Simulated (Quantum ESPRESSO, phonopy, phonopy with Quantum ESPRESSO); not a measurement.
# Grüneisen parameters and expansion of NaH (Fm-3m), part 8 of 8

Wanted: mode Grüneisen parameters of NaH and a free-energy fit over volumes.

Quantum ESPRESSO 7.5; DFT LDA, scalar-relativistic, plane waves, GBRV ultrasoft pseudopotentials.

So far. Step 25 (Self-consistent run, V/V0 1.05): The run ends at a pressure of -1.23 GPa. Step 26 (Zone-centre response): The Born charges sum to zero within 3.6e-4 e; the rest is removed before use. Acoustic frequencies in this log differ from zero by the error of the sum rule, which ph.x does not impose.

## 27. A displaced supercell

One atom (for the harmonic constants) or a pair of atoms (for the cubic ones) is moved by a few hundredths of an ångström; the forces on all atoms give a column of force constants. The threshold is tight because the forces are small.

System of this step: NaH. It takes space group Imm2 (No. 44, orthorhombic). Conventional cell: a = 6.746 Å, b = 9.540 Å, c = 6.746 Å, α = 90.00°, β = 90.00°, γ = 90.00°. Nearest to Na lie 6 H at 2.37 to 2.40 Å. Na has 6 H at 2.39 Å nearest. Nearest to Na lie 6 H at 2.39 Å. Nearest to H lie 6 Na at 2.39 Å. Farther neighbours are not listed.

disp-00001.in

```
&CONTROL
  calculation = 'scf'
  prefix      = 'x'
  outdir      = './tmp'
  pseudo_dir  = './pseudo'
  tprnfor     = .true.
  disk_io     = 'none'
/
&SYSTEM
  ibrav       = 0
  nat         = 16
  ntyp        = 2
  ecutwfc     = 45.0
  ecutrho     = 270.0
  occupations = 'fixed'
  nbnd        = 42
/
&ELECTRONS
  conv_thr         = 1.0d-11
  mixing_beta      = 0.7
  electron_maxstep = 100
/
ATOMIC_SPECIES
 Na     22.9898  Na.upf
 H       1.0080  H.upf
CELL_PARAMETERS angstrom
     0.000000000    4.770176174    4.770176174
     4.770176174    0.000000000    4.770176174
     4.770176174    4.770176174    0.000000000
ATOMIC_POSITIONS crystal
 Na     0.002964699   0.000000000   0.000000000
 Na     0.500000000   0.000000000   0.000000000
 Na     0.000000000   0.500000000   0.000000000
 Na     0.500000000   0.500000000   0.000000000
 Na     0.000000000   0.000000000   0.500000000
 Na     0.500000000   0.000000000   0.500000000
 Na     0.000000000   0.500000000   0.500000000
 Na     0.500000000   0.500000000   0.500000000
 H      0.250000000   0.250000000   0.250000000
 H      0.750000000   0.250000000   0.250000000
 H      0.250000000   0.750000000   0.250000000
 H      0.750000000   0.750000000   0.250000000
 H      0.250000000   0.250000000   0.750000000
 H      0.750000000   0.250000000   0.750000000
 H      0.250000000   0.750000000   0.750000000
 H      0.750000000   0.750000000   0.750000000
K_POINTS automatic
 3 3 3 0 0 0
```

The run is started by

```bash
$ OMP_NUM_THREADS=1 mpirun -n 4 pw.x -nk 4 -in disp-00001.in > disp-00001.out
```

The log of the run:

```text
[banner, memory and clock lines left out]
Program PWSCF v.7.5

     Message from routine setup:
     using ibrav=0 with symmetry is DISCOURAGED, use correct ibrav instead

     G-vector sticks info

     bravais-lattice index     =            0
     lattice parameter (alat)  =      12.7482  a.u.
     unit-cell volume          =    1464.9738 (a.u.)^3
     number of atoms/cell      =           16
     number of atomic types    =            2
     number of electrons       =        80.00
[...]
atom    1 type  1   force =    -0.00000000   -0.00122673   -0.00122673
     atom    2 type  1   force =    -0.00000000    0.00049349    0.00049349
     atom    3 type  1   force =     0.00031867   -0.00005169    0.00017470
[...]
atom   15 type  2   force =     0.00000099    0.00008412    0.00008412
     atom   16 type  2   force =     0.00000123   -0.00003042   -0.00003042

     Total force =     0.002055     Total SCF correction =     0.000000
     Message from routine punch:
     Nothing written, as per user request (disk_io='none')
[key lines of the parts left out:]
!    total energy              =    -770.49614809 Ry
convergence has been achieved in  10 iterations
```

Run time: 24 s. Hardware: 4 MPI ranks of Intel Xeon at 2.70GHz, shared host; 94 s of CPU time.

## 28. Lattice dynamics at this volume, V/V0 1.05

This step: DFT LDA, scalar-relativistic, plane waves, GBRV ultrasoft pseudopotentials (phonopy with Quantum ESPRESSO 4.10.0 / 7.5).

It took 24 s on 8 threads; 3.1 min of CPU time.

No mode is imaginary beyond numerical noise along the path. The highest zone-centre mode (no LO–TO term) moved by -9.0 % for a volume change of +5.0 %.

The time given is that of the 2 pw.x runs on displaced cells behind this step.

## 29. Mode Grüneisen parameters

This step: DFT LDA, scalar-relativistic, plane waves, GBRV ultrasoft pseudopotentials (phonopy 4.10.0).

Numbers from this step:

* share of modes with a negative Grüneisen parameter: 0

Mean Grüneisen, by row:

| T (K) | heat-capacity-weighted mean | root mean square |
| --- | --- | --- |
| 50 | 1.113 | 1.172 |
| 100 | 1.124 | 1.167 |
| 200 | 1.151 | 1.19 |
| 300 | 1.167 | 1.203 |
| 500 | 1.171 | 1.206 |
| 800 | 1.17 | 1.205 |

Mean mode Grueneisen parameter against wavenumber:

| wavenumber (cm⁻¹) | mean mode Grueneisen parameter |
| --- | --- |
| 15 | 1.2 |
| 77 | 0.914 |
| 107 | 1.09 |
| 168 | 1.08 |
| 230 | 0.991 |
| 291 | - |
| 322 | - |
| 383 | - |
| 444 | - |
| 475 | - |
| 536 | - |
| 598 | 1.66 |
| 628 | 1.52 |
| 689 | 1.32 |
| 751 | 1.14 |
| 812 | 0.987 |
| 843 | 0.922 |
| 904 | 0.817 |

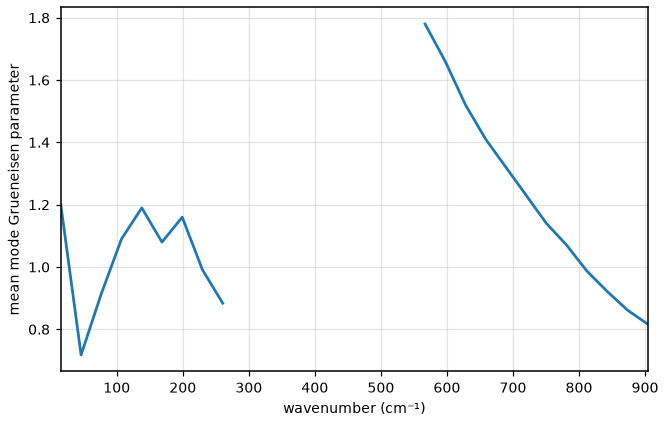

Mean mode Grueneisen parameter, plotted against wavenumber.

Volume series, by row:

| V/V0 | V (Å³/atom) | pressure (GPa) | E - E0 (meV/atom) | gap (eV) | zero-point energy (meV/atom) | lowest on the path (cm⁻¹) | highest at Gamma without the LO-TO term (cm⁻¹) |
| --- | --- | --- | --- | --- | --- | --- | --- |
| 0.97 | 12.53 | 0.884 | 1.211 | 3.589 | 86.42 | 0 | 594.8 |
| 0.985 | 12.73 | 0.422 | 0.311 | 3.565 | 84.91 | 0 | 578.8 |
| 1 | 12.92 | -0.007 | 0 | 3.541 | 83.42 | 0 | 563 |
| 1.015 | 13.12 | -0.406 | 0.171 | 3.518 | 81.98 | 0 | 547.6 |
| 1.03 | 13.31 | -0.778 | 0.832 | 3.495 | 80.57 | 0 | 532.4 |
| 1.05 | 13.57 | -1.234 | 2.362 | 3.465 | 78.72 | 0 | 512.4 |

The optical frequency at Gamma without the LO-TO term, mode 4 by V/V0:

| V/V0 | optical frequency at Gamma without the LO-TO term, mode 4 (cm⁻¹) |
| --- | --- |
| 0.9700 | 595 |
| 0.9850 | 579 |
| 1.0000 | 563 |
| 1.0150 | 548 |
| 1.0300 | 532 |
| 1.0500 | 512 |

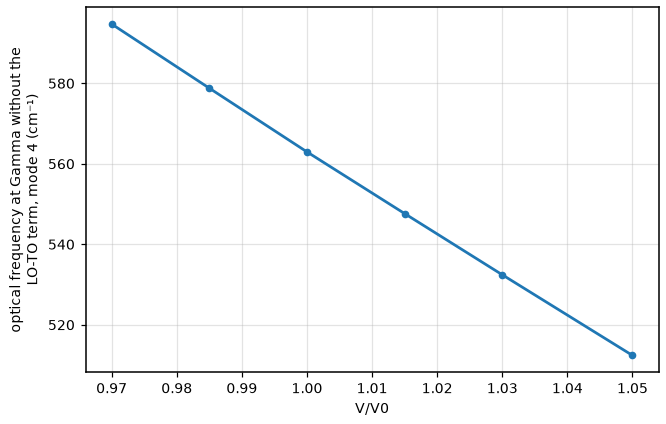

Optical frequency at Gamma without the LO-TO term, mode 4 against V/V0.

Grüneisen at points, by row:

| point | branch | frequency (cm⁻¹) | mode Grüneisen parameter |
| --- | --- | --- | --- |
| Γ | 4 | 563 | 1.85 |
| Γ | 6 | 918.8 | 0.79 |
| X | 1 | 145.5 | 0.76 |
| X | 3 | 216.2 | 1.35 |
| X | 4 | 719.8 | 1.25 |
| X | 6 | 868.4 | 0.88 |
| U | 1 | 142.2 | 1.15 |
| U | 2 | 187.3 | 1.03 |
| U | 3 | 202.2 | 1.18 |
| U | 4 | 694.6 | 1.3 |
| U | 5 | 776 | 1.07 |
| U | 6 | 815.4 | 0.99 |
| K | 1 | 142.2 | 1.15 |
| K | 2 | 187.3 | 1.03 |
| K | 3 | 202.2 | 1.18 |
| K | 4 | 694.6 | 1.3 |
| K | 5 | 776 | 1.07 |
| K | 6 | 815.4 | 0.99 |
| L | 1 | 133.4 | 1.55 |
| L | 3 | 247.7 | 0.88 |
| L | 4 | 627.4 | 1.51 |
| L | 6 | 905.2 | 0.82 |
| W | 1 | 164.4 | 1.29 |
| W | 2 | 188.3 | 1.06 |
| W | 4 | 727.1 | 1.19 |
| W | 5 | 783.5 | 1.06 |

## 30. Free-energy fit

The energy (each curve on its own zero) by volume; values in meV/atom:

| volume (Å³/atom) | static | F at 0 K | F at 300 K | F at 600 K |
| --- | --- | --- | --- | --- |
| 12.534 | 1.21 | 4.95 | 6.28 | 9.05 |
| 12.728 | 0.31 | 2.55 | 3.38 | 5.09 |
| 12.922 | 0 | 0.75 | 1.06 | 1.69 |
| 13.116 | 0.17 | -0.51 | -0.72 | -1.18 |
| 13.309 | 0.83 | -1.27 | -2.02 | -3.6 |
| 13.568 | 2.36 | -1.58 | -3.08 | -6.16 |

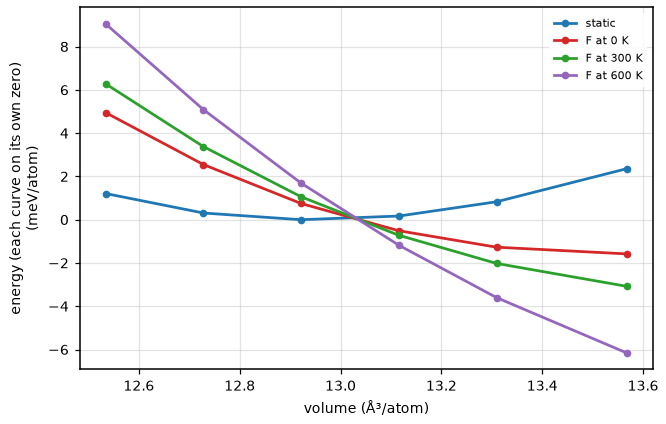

Energy (each curve on its own zero) against volume.

## 31. What came out

```yaml
mean_mode_grueneisen_parameter_at_300_k: 1.17
```

The free-energy minimum reaches the edge of the computed volumes already at low temperature, so no expansion is given. The heat-capacity-weighted Grüneisen parameter goes from 1.11 at 50 K to 1.17 at 800 K. Weighting γ by the density of states and each mode's heat capacity at 300 K, modes below 310 cm⁻¹ give about 68 % of the sum of γC that drives the expansion, those up to 620 cm⁻¹ 6 % and the rest 27 %. Among the labelled points γ is largest for branch 4 at Γ (563 cm⁻¹, 1.9) and smallest for branch 1 at X (146 cm⁻¹, 0.76). The supercell is small: only its own wavevectors are exact, and branches between them are interpolated and can be misplaced.

[Logs are printed without paths, hosts, clocks, repeated set-up lines and the standing remarks that a program may print on its own settings, such as how far it seeks lower states.]

[Hosts, paths, dates, database ids (printed as entryN), source tags and the programs' standing remarks are cut or masked in the printed files.]

[A step with changed settings may run another functional than the one named; its input shows which.]

[Of the runs on displaced cells, only some may be shown.]
